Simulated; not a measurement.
# YbY$_{3}$V$_{4}$O$_{16}$: single-point calculation (part 1 of 2)

- system: YbY$_{3}$V$_{4}$O$_{16}$ (defect cell, 24 atoms in the cell)
- method: DFT PBEsol, scalar-relativistic, plane waves, PAW, spin-polarised

The structure derives from a Materials Project entry. It belongs to a series of runs on one base structure; here: search for the state of the open shells. Figures and captions count atoms from 1; the log counts them from 0 in places.

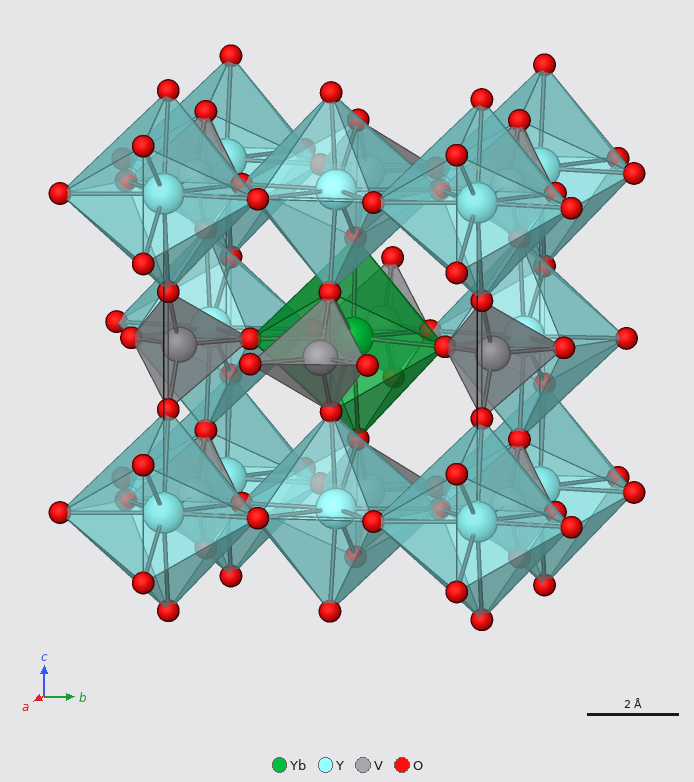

The input geometry (polyhedral view of the cell of the calculation, seen slightly off an axis; polyhedra are completed across the faces of the cell).

## Input
```yaml
crystal:
  lattice:
    - [0.0, 0.0, 6.2393508264]
    - [7.1082148003, 0.0, 0.0]
    - [0.0, 7.1082148003, 0.0]
  atoms:
    - { symbol: Yb, position: [0.5093652853, 0.5070692995, 0.5104988898], spin: 1.0 }
    - { symbol: "Y", position: [0.0, 0.0, 0.0] }
    - { symbol: "Y", position: [0.25, 1.0, 0.5] }
    - { symbol: "Y", position: [0.75, 0.5, 0.0] }
    - { symbol: V, position: [0.0, 0.5, 0.5] }
    - { symbol: V, position: [0.5, 0.0, 0.0] }
    - { symbol: V, position: [0.25, 0.5, 1.0] }
    - { symbol: V, position: [0.75, 0.0, 0.5] }
    - { symbol: O, position: [0.0751923972, 0.6846248674, 0.0] }
    - { symbol: O, position: [0.5759854147, 0.191860075, 0.5044949105] }
    - { symbol: O, position: [0.3251923972, 0.0, 0.1846248674] }
    - { symbol: O, position: [0.8255114747, 0.4956377146, 0.6860438704] }
    - { symbol: O, position: [0.8279964251, 0.4999173229, 0.3124777484] }
    - { symbol: O, position: [0.3251923972, 0.0, 0.8153751326] }
    - { symbol: O, position: [0.0751923972, 0.3153751326, 0.0] }
    - { symbol: O, position: [0.5830081856, 0.8142400252, 0.4977329038] }
    - { symbol: O, position: [0.4188471709, 0.5044458356, 0.1822991469] }
    - { symbol: O, position: [0.9248076028, 0.0, 0.6846248674] }
    - { symbol: O, position: [0.6748076028, 0.1846248674, 0.0] }
    - { symbol: O, position: [0.1796350164, 0.6863458269, 0.50086681] }
    - { symbol: O, position: [0.170583725, 0.31038222, 0.4932931478] }
    - { symbol: O, position: [0.6748076028, 0.8153751326, 0.0] }
    - { symbol: O, position: [0.4248339206, 0.4973785159, 0.8136685828] }
    - { symbol: O, position: [0.9248076028, 0.0, 0.3153751326] }
  host:
    lattice:
      - [-3.5541074002, 3.5541074002, 3.1196754132]
      - [3.5541074002, -3.5541074002, 3.1196754132]
      - [3.5541074002, 3.5541074002, -3.1196754132]
    atoms:
      - { symbol: "Y", position: [0.0, 0.0, 0.0] }
      - { symbol: "Y", position: [0.75, 0.25, 0.5] }
      - { symbol: V, position: [0.5, 0.5, 0.0] }
      - { symbol: V, position: [0.25, 0.75, 0.5] }
      - { symbol: O, position: [0.0751923972, 0.7598172647, 0.6846248674] }
      - { symbol: O, position: [0.5098172647, 0.3251923972, 0.1846248674] }
      - { symbol: O, position: [0.1405675298, 0.3251923972, 0.8153751326] }
      - { symbol: O, position: [0.0751923972, 0.3905675298, 0.3153751326] }
      - { symbol: O, position: [0.6094324702, 0.9248076028, 0.6846248674] }
      - { symbol: O, position: [0.6748076028, 0.8594324702, 0.1846248674] }
      - { symbol: O, position: [0.6748076028, 0.4901827353, 0.8153751326] }
      - { symbol: O, position: [0.2401827353, 0.9248076028, 0.3153751326] }
basis:
  ecutwfc: 420
  xc_grid: 2
kpoints:
  mp_grid: { grid: [1, 1, 1], shift: [0.0, 0.0, 0.0] }
hamiltonian:
  xc: pbesol
scf:
  occupations: { method: gaussian, width: 0.02 }
output:
  forces: true
  stress: false
  eigenvalues: true
  populations: true
  hubbard: { sites: [{ species: Yb, l: f }] }
magnetization:
  spin_polarized: true
```

Hardware: 8 threads of Arm Neoverse V1, 24 GiB of memory available, shared host.

Run as:
```bash
dft run input.yaml --threads 8 --pin off --max-ram 14336MiB --backend cpu --events-out ev --progress --plain --runs-dir out
```

## What the program printed
```
Warning: where an SCF of this run starts from atoms to list the orders of its open shells, Yb (site 0, from 0) starts with 0.44 μB on its 4f shell and 0.44 μB on its 5d shell, in the place of the 1.00 μB that the deck gives it: its open shells can hold no more by Hund's first rule. To start from spheres of the given moment, type scf.initial_density.shell_occupations: []
Yb: projections on atomic orbitals take those of the free atom [Kr 4d10] 4f14 5s2 5p6 5d0 6s2, of charge +0.00 (hamiltonian.pseudopotentials.projection_atoms); the dataset's partial waves leave at most 1.5e-4 of an orbital's norm unspanned inside its sphere
Engine: dft, aarch64-unknown-linux-gnu
Pseudopotentials: kind: paw
Pseudopotential: Yb, paw, valence charge 24, recommended cutoff 420 eV (normal), Yb.paw
Pseudopotential: Y, paw, valence charge 11, recommended cutoff 420 eV (normal), Y.paw
Pseudopotential: V, paw, valence charge 13, recommended cutoff 420 eV (normal), V.paw
Pseudopotential: O, paw, valence charge 6, recommended cutoff 420 eV (normal), O.paw
Functional definition: PBEsol
  exchange = pbesol_x
  correlation = pbesol_c
Crystal: 24 atoms, lattice volume = 315.254 Å³
Basis set: ecut = 420 eV, 6121 PW (Γ), exchange–correlation on 90×96×96 points (8 copies of the dense FFT grid, shifted against one another)
Bands: 127, of which v1, the nominal top of the filled ones, is band 103 counted from 1 (102 counted from 0)
Symmetry: 1 space group operations
Space group: P1 (ITA 1), of the structure as read, at distance tolerance 6.8e-5 Å
Magnetic group: BNS 1.1 (UNI 1), of the structure as read, at distance tolerance 6.8e-5 Å
k-points: 1
Non-local potential: Yb, projectors of the file, l = 0: 3, l = 1: 2, l = 2: 2, l = 3: 3
Non-local potential: Y, projectors of the file, l = 0: 3, l = 1: 2, l = 2: 2, l = 3: 1
Non-local potential: V, projectors of the file, l = 0: 3, l = 1: 2, l = 2: 3, l = 3: 1
Non-local potential: O, projectors of the file, l = 0: 2, l = 1: 2, l = 2: 1
PAW form: soft (Blöchl's): semilocal exchange-correlation on the pseudo side does not see the compensation charge
PAW frozen core: Yb, regenerated for the run's functional, and the local potential with it (the file was generated under x = pbe(κ = 0.804, μ = 0.2195149727645171), c = pbe(β = 0.06672455060314922))
PAW frozen core: Y, regenerated for the run's functional, and the local potential with it (the file was generated under x = pbe(κ = 0.804, μ = 0.2195149727645171), c = pbe(β = 0.06672455060314922))
PAW frozen core: V, regenerated for the run's functional, and the local potential with it (the file was generated under x = pbe(κ = 0.804, μ = 0.2195149727645171), c = pbe(β = 0.06672455060314922))
PAW frozen core: O, regenerated for the run's functional, and the local potential with it (the file was generated under x = pbe(κ = 0.804, μ = 0.2195149727645171), c = pbe(β = 0.06672455060314922))
PAW one-centre angular grid: Yb, 590 points (default); XC on 64 Gauss nodes
PAW one-centre angular grid: Y, 590 points (default); XC on 64 Gauss nodes
PAW one-centre angular grid: V, 590 points (default); XC on 64 Gauss nodes
PAW one-centre angular grid: O, 110 points (default); XC on 64 Gauss nodes
Initial density: superposition of atomic densities (chi_scale 0.1, normalization cell, long waves kept (reshape's long-wave potential 0.28 eV rms))
Starting moments: Σ|m| = 1 μB on 1 of 24 sites
Initial wavefunctions: pseudopotential atomic-orbital guess
Functional: x = pbesol(κ = 0.804, μ = 0.12345679012345678), c = pbesol(β = 0.046)
SCF iter   1: F=—  HF=-42736.317499 eV  |F-HF|=—  |Δ(HF+E_count)|=         —  Δρ=4.08e-1 (↑4.08e-1 ↓3.84e-1)  dr2=2.56e3  dr2_m=5.14e-1  M=0.256 μB ∫|m|=0.635 μB  β_m=0.30  ethr=3.10e-3  ⟨swp⟩=5.0  Hψ=902  notcnv=0  defer=12
Mixer restart at iter 1: flushing history
preconditioner: auto → Kerker (q_TF=auto, 2.539 Å⁻¹)  [metal: Δε(μ)=0.009 eV  Ē_g=12.554 eV  σ=0.020 eV  W_gap=0.25  n_scr=84 (ndim 8)  ℏωp=26.9 eV  f_vac=0.000  D(μ)=54.84/eV (n_scr^D=930)]
spin=Collinear: Kerker preconditioning applied to the charge; magnetization (m = ρ↑ − ρ↓) channel mixes plain (no charge-response kernel on spin).
SCF iter   2: F=—  HF=-45607.477475 eV  |F-HF|=—  |Δ(HF+E_count)|=    2.87e3  Δρ=1.62e-1 (↑1.62e-1 ↓1.37e-1)  dr2=3.03e2  dr2_m=5.98e-1  M=1.000 μB ∫|m|=1.054 μB  β_m=0.25  ethr=3.10e-3  ⟨swp⟩=12.5  Hψ=2356  notcnv=0  defer=36
SCF iter   3: F=—  HF=-45584.625234 eV  |F-HF|=—  |Δ(HF+E_count)|=    2.29e1  Δρ=1.06e-1 (↑1.06e-1 ↓5.41e-2)  dr2=5.28e1  dr2_m=3.21e0  M=1.945 μB ∫|m|=2.003 μB  β_m=0.45  ethr=3.10e-3  ⟨swp⟩=12.5  Hψ=1231  notcnv=0  defer=38
SCF iter   4: F=—  HF=-45599.272456 eV  |F-HF|=—  |Δ(HF+E_count)|=    1.46e1  Δρ=4.80e-2 (↑4.80e-2 ↓4.38e-2)  dr2=3.01e1  dr2_m=7.56e-2  M=2.058 μB ∫|m|=2.186 μB  β_m=0.51  ethr=3.10e-3  ⟨swp⟩=5.5  Hψ=827  notcnv=0  defer=35
SCF iter   5: F=—  HF=-45607.057144 eV  |F-HF|=—  |Δ(HF+E_count)|=    7.78e0  Δρ=2.60e-2 (↑2.08e-2 ↓2.60e-2)  dr2=6.43e0  dr2_m=5.06e-1  M=1.440 μB ∫|m|=1.618 μB  β_m=0.49  ethr=3.10e-3  ⟨swp⟩=6.5  Hψ=694  notcnv=0  defer=30
SCF iter   6: F=—  HF=-45601.010437 eV  |F-HF|=—  |Δ(HF+E_count)|=    6.05e0  Δρ=2.86e-2 (↑1.74e-2 ↓2.86e-2)  dr2=6.76e0  dr2_m=1.30e-1  M=1.256 μB ∫|m|=1.419 μB  β_m=0.74  ethr=3.10e-3  ⟨swp⟩=5.0  Hψ=648  notcnv=0  defer=30
SCF iter   7: F=—  HF=-45605.132513 eV  |F-HF|=—  |Δ(HF+E_count)|=    4.12e0  Δρ=1.57e-2 (↑1.32e-2 ↓1.57e-2)  dr2=3.47e0  dr2_m=1.23e-2  M=1.000 μB ∫|m|=1.082 μB  β_m=0.73  ethr=3.10e-3  ⟨swp⟩=4.0  Hψ=640  notcnv=0  defer=30
SCF iter   8: F=—  HF=-45606.489232 eV  |F-HF|=—  |Δ(HF+E_count)|=    1.36e0  Δρ=1.12e-2 (↑1.12e-2 ↓6.61e-3)  dr2=1.31e0  dr2_m=3.31e-2  M=1.000 μB ∫|m|=1.031 μB  β_m=0.63  ethr=1.69e-3  ⟨swp⟩=2.5  Hψ=479  notcnv=0  defer=30
SCF iter   9: F=—  HF=-45606.460730 eV  |F-HF|=—  |Δ(HF+E_count)|=   2.85e-2  Δρ=9.96e-3 (↑9.96e-3 ↓5.39e-3)  dr2=9.25e-1  dr2_m=2.24e-2  M=1.000 μB ∫|m|=1.030 μB  β_m=0.81  ethr=6.40e-4  ⟨swp⟩=5.5  Hψ=428  notcnv=0  defer=30
SCF iter  10: F=—  HF=-45607.154277 eV  |F-HF|=—  |Δ(HF+E_count)|=   6.94e-1  Δρ=6.83e-3 (↑5.42e-3 ↓6.83e-3)  dr2=5.90e-1  dr2_m=1.62e-2  M=1.000 μB ∫|m|=1.021 μB  β_m=0.64  ethr=4.51e-4  ⟨swp⟩=5.5  Hψ=520  notcnv=0  defer=30
SCF iter  11: F=—  HF=-45607.149982 eV  |F-HF|=—  |Δ(HF+E_count)|=   4.30e-3  Δρ=2.72e-3 (↑2.35e-3 ↓2.72e-3)  dr2=6.47e-2  dr2_m=1.25e-2  M=1.000 μB ∫|m|=1.043 μB  β_m=0.78  ethr=2.88e-4  ⟨swp⟩=6.5  Hψ=533  notcnv=0  defer=30
SCF iter  12: F=—  HF=-45607.212954 eV  |F-HF|=—  |Δ(HF+E_count)|=         —  Δρ=3.78e-3 (↑1.71e-3 ↓3.78e-3)  dr2=6.78e-2  dr2_m=9.76e-3  M=1.000 μB ∫|m|=1.052 μB  β_m=1.00  ethr=3.15e-5  ⟨swp⟩=4.5  Hψ=491  notcnv=0  defer=30
Mixer restart at iter 12: flushing history
SCF iter  13: F=—  HF=-45607.190780 eV  |F-HF|=—  |Δ(HF+E_count)|=   2.22e-2  Δρ=3.71e-3 (↑3.60e-3 ↓3.71e-3)  dr2=1.85e-1  dr2_m=3.41e-4  M=1.000 μB ∫|m|=1.053 μB  β_m=0.78  ethr=2.44e-5  ⟨swp⟩=4.5  Hψ=533  notcnv=0  defer=30
SCF iter  14: F=—  HF=-45607.235470 eV  |F-HF|=—  |Δ(HF+E_count)|=   4.47e-2  Δρ=6.07e-3 (↑6.07e-3 ↓6.05e-3)  dr2=5.14e-1  dr2_m=1.23e-4  M=1.000 μB ∫|m|=1.055 μB  β_m=0.52  ethr=2.44e-5  ⟨swp⟩=6.5  Hψ=640  notcnv=0  defer=30  recentre
SCF iter  15: F=—  HF=-45607.165097 eV  |F-HF|=—  |Δ(HF+E_count)|=         —  Δρ=5.13e-4 (↑3.30e-4 ↓5.13e-4)  dr2=9.15e-3  dr2_m=1.08e-4  M=1.000 μB ∫|m|=1.055 μB  β_m=0.54  ethr=2.44e-5  ⟨swp⟩=6.5  Hψ=544  notcnv=0  defer=30
Mixer restart at iter 15: flushing history
SCF iter  16: F=—  HF=-45607.164209 eV  |F-HF|=—  |Δ(HF+E_count)|=   8.89e-4  Δρ=3.40e-4 (↑3.04e-4 ↓3.40e-4)  dr2=6.08e-3  dr2_m=3.29e-5  M=1.000 μB ∫|m|=1.056 μB  β_m=0.77  ethr=4.47e-6  ⟨swp⟩=2.0  Hψ=474  notcnv=0  defer=30
SCF iter  17: F=—  HF=-45607.163685 eV  |F-HF|=—  |Δ(HF+E_count)|=   5.23e-4  Δρ=6.43e-4 (↑6.19e-4 ↓6.43e-4)  dr2=7.16e-3  dr2_m=3.01e-6  M=1.000 μB ∫|m|=1.058 μB  β_m=0.60  ethr=2.97e-6  ⟨swp⟩=2.0  Hψ=378  notcnv=0  defer=30
SCF iter  18: F=—  HF=-45607.162302 eV  |F-HF|=—  |Δ(HF+E_count)|=   1.38e-3  Δρ=2.66e-4 (↑7.94e-5 ↓2.66e-4)  dr2=5.24e-4  dr2_m=4.36e-5  M=1.000 μB ∫|m|=1.060 μB  β_m=0.80  ethr=2.97e-6  ⟨swp⟩=4.5  Hψ=403  notcnv=0  defer=30
SCF iter  19: F=—  HF=-45607.162581 eV  |F-HF|=—  |Δ(HF+E_count)|=   2.79e-4  Δρ=1.70e-4 (↑7.01e-5 ↓1.70e-4)  dr2=2.65e-4  dr2_m=2.19e-5  M=1.000 μB ∫|m|=1.059 μB  β_m=0.67  ethr=2.56e-7  ⟨swp⟩=2.0  Hψ=471  notcnv=0  defer=30
SCF iter  20: F=—  HF=-45607.162719 eV  |F-HF|=—  |Δ(HF+E_count)|=   1.38e-4  Δρ=1.81e-4 (↑9.39e-5 ↓1.81e-4)  dr2=2.69e-4  dr2_m=1.21e-5  M=1.000 μB ∫|m|=1.058 μB  β_m=0.77  ethr=1.29e-7  ⟨swp⟩=2.0  Hψ=451  notcnv=0  defer=30
SCF iter  21: F=—  HF=-45607.162707 eV  |F-HF|=—  |Δ(HF+E_count)|=   1.22e-5  Δρ=9.04e-5 (↑7.28e-5 ↓9.04e-5)  dr2=8.70e-5  dr2_m=1.26e-6  M=1.000 μB ∫|m|=1.057 μB  β_m=0.76  ethr=1.29e-7  ⟨swp⟩=3.0  Hψ=477  notcnv=0  defer=30
SCF iter  22: F=—  HF=-45607.162671 eV  |F-HF|=—  |Δ(HF+E_count)|=   3.59e-5  Δρ=5.48e-5 (↑4.47e-5 ↓5.48e-5)  dr2=3.46e-5  dr2_m=6.26e-7  M=1.000 μB ∫|m|=1.057 μB  β_m=0.69  ethr=4.24e-8  ⟨swp⟩=2.0  Hψ=456  notcnv=0  defer=30
SCF iter  23: F=—  HF=-45607.162671 eV  |F-HF|=—  |Δ(HF+E_count)|=   3.80e-7  Δρ=3.34e-5 (↑1.77e-5 ↓3.34e-5)  dr2=7.99e-6  dr2_m=6.10e-7  M=1.000 μB ∫|m|=1.057 μB  β_m=0.79  ethr=1.69e-8  ⟨swp⟩=2.0  Hψ=447  notcnv=0  defer=30
SCF iter  24: F=—  HF=-45607.162680 eV  |F-HF|=—  |Δ(HF+E_count)|=   8.75e-6  Δρ=3.51e-5 (↑2.80e-5 ↓3.51e-5)  dr2=1.12e-5  dr2_m=3.83e-7  M=1.000 μB ∫|m|=1.057 μB  β_m=0.92  ethr=3.90e-9  ⟨swp⟩=2.5  Hψ=455  notcnv=0  defer=30
SCF iter  25: F=—  HF=-45607.162684 eV  |F-HF|=—  |Δ(HF+E_count)|=   4.17e-6  Δρ=3.12e-5 (↑2.47e-5 ↓3.12e-5)  dr2=1.01e-5  dr2_m=2.15e-7  M=1.000 μB ∫|m|=1.057 μB  β_m=0.46  ethr=3.90e-9  ⟨swp⟩=2.0  Hψ=450  notcnv=0  defer=30
SCF iter  26: F=—  HF=-45607.162686 eV  |F-HF|=—  |Δ(HF+E_count)|=   1.67e-6  Δρ=1.41e-5 (↑7.01e-6 ↓1.41e-5)  dr2=1.07e-6  dr2_m=1.04e-7  M=1.000 μB ∫|m|=1.057 μB  β_m=0.92  ethr=3.90e-9  ⟨swp⟩=2.0  Hψ=451  notcnv=0  defer=30
SCF iter  27: F=—  HF=-45607.162689 eV  |F-HF|=—  |Δ(HF+E_count)|=   2.92e-6  Δρ=1.66e-5 (↑1.28e-5 ↓1.66e-5)  dr2=2.94e-6  dr2_m=7.19e-8  M=1.000 μB ∫|m|=1.057 μB  β_m=0.92  ethr=5.24e-10  ⟨swp⟩=3.0  Hψ=551  notcnv=0  defer=30
SCF iter  28: F=—  HF=-45607.162689 eV  |F-HF|=—  |Δ(HF+E_count)|=   7.49e-7  Δρ=8.28e-6 (↑6.54e-6 ↓8.28e-6)  dr2=1.02e-6  dr2_m=1.46e-8  M=1.000 μB ∫|m|=1.057 μB  β_m=0.94  ethr=5.24e-10  ⟨swp⟩=3.0  Hψ=542  notcnv=0  defer=30
SCF iter  29: F=—  HF=-45607.162690 eV  |F-HF|=—  |Δ(HF+E_count)|=   5.27e-7  Δρ=1.25e-5 (↑1.03e-5 ↓1.25e-5)  dr2=1.79e-6  dr2_m=2.26e-8  M=1.000 μB ∫|m|=1.057 μB  β_m=0.75  ethr=4.96e-10  ⟨swp⟩=3.0  Hψ=537  notcnv=0  defer=30
SCF iter  30: F=—  HF=-45607.162690 eV  |F-HF|=—  |Δ(HF+E_count)|=   4.46e-8  Δρ=8.42e-6 (↑6.26e-6 ↓8.42e-6)  dr2=9.33e-7  dr2_m=1.19e-8  M=1.000 μB ∫|m|=1.057 μB  β_m=0.65  ethr=4.96e-10  ⟨swp⟩=2.0  Hψ=447  notcnv=0  defer=30
SCF iter  31: F=—  HF=-45607.162690 eV  |F-HF|=—  |Δ(HF+E_count)|=   4.24e-8  Δρ=3.25e-6 (↑2.81e-6 ↓3.25e-6)  dr2=2.05e-7  dr2_m=2.45e-9  M=1.000 μB ∫|m|=1.057 μB  β_m=0.82  ethr=4.55e-10  ⟨swp⟩=2.0  Hψ=403  notcnv=0  defer=30
SCF iter  32: F=—  HF=-45607.162690 eV  |F-HF|=—  |Δ(HF+E_count)|=   4.86e-8  Δρ=4.04e-6 (↑3.20e-6 ↓4.04e-6)  dr2=2.16e-7  dr2_m=2.11e-9  M=1.000 μB ∫|m|=1.057 μB  β_m=0.78  ethr=1.00e-10  ⟨swp⟩=2.0  Hψ=445  notcnv=0  defer=30
SCF iter  33: F=—  HF=-45607.162690 eV  |F-HF|=—  |Δ(HF+E_count)|=   6.38e-9  Δρ=2.71e-6 (↑2.38e-6 ↓2.71e-6)  dr2=1.17e-7  dr2_m=7.08e-10  M=1.000 μB ∫|m|=1.057 μB  β_m=0.67  ethr=1.00e-10  ⟨swp⟩=2.5  Hψ=473  notcnv=0  defer=30
SCF iter  34: F=—  HF=-45607.162690 eV  |F-HF|=—  |Δ(HF+E_count)|=   6.93e-9  Δρ=1.98e-6 (↑1.90e-6 ↓1.98e-6)  dr2=6.98e-8  dr2_m=4.64e-11  M=1.000 μB ∫|m|=1.057 μB  β_m=0.52  ethr=5.70e-11  ⟨swp⟩=2.0  Hψ=449  notcnv=0  defer=30
iter 35 did not close the SCF: its close was put off for a magnetic moment that had not settled (scf_convergence_deferred on its scf_iter line)
SCF iter  35: F=-45607.162690 eV  HF=-45607.162690 eV  |F-HF|=3.35e-8  |Δ(HF+E_count)|=   6.94e-9  Δρ=3.34e-6 (↑5.67e-7 ↓3.34e-6)  dr2=3.12e-8  dr2_m=7.70e-9  M=1.000 μB ∫|m|=1.057 μB  β_m=0.76  ethr=3.40e-11  ⟨swp⟩=14.5  Hψ=1580  notcnv=0
iter 36 did not close the SCF: its close was put off for a magnetic moment that had not settled (scf_convergence_deferred on its scf_iter line)
SCF iter  36: F=-45607.162690 eV  HF=-45607.162690 eV  |F-HF|=5.02e-8  |Δ(HF+E_count)|=   1.86e-9  Δρ=3.80e-6 (↑4.99e-7 ↓3.80e-6)  dr2=4.27e-8  dr2_m=1.01e-8  M=1.000 μB ∫|m|=1.057 μB  β_m=0.86  ethr=1.52e-11  ⟨swp⟩=2.5  Hψ=786  notcnv=0
SCF iter  37: F=-45607.162690 eV  HF=-45607.162690 eV  |F-HF|=1.60e-8  |Δ(HF+E_count)|=   2.47e-9  Δρ=1.79e-6 (↑5.97e-7 ↓1.79e-6)  dr2=1.52e-8  dr2_m=2.14e-9  M=1.000 μB ∫|m|=1.057 μB  ethr=1.52e-11  ⟨swp⟩=2.5  Hψ=879  notcnv=0
SCF 1 converged in 37 iterations: F = -45607.162690 eV  dr2 = 1.52e-8
  greatest PAW one-centre occupation: 1.000 electrons in one spin orbital (limit 2), on the V atom at site 6 (counted from 0), in its partial waves of l = 0
```

Cost: the PBEsol single point behind this (24 atoms in its input) took 7.9 s (wall time) on 8 threads of Arm Neoverse V1. The machine was shared, so the time is rough. The program was a development build.
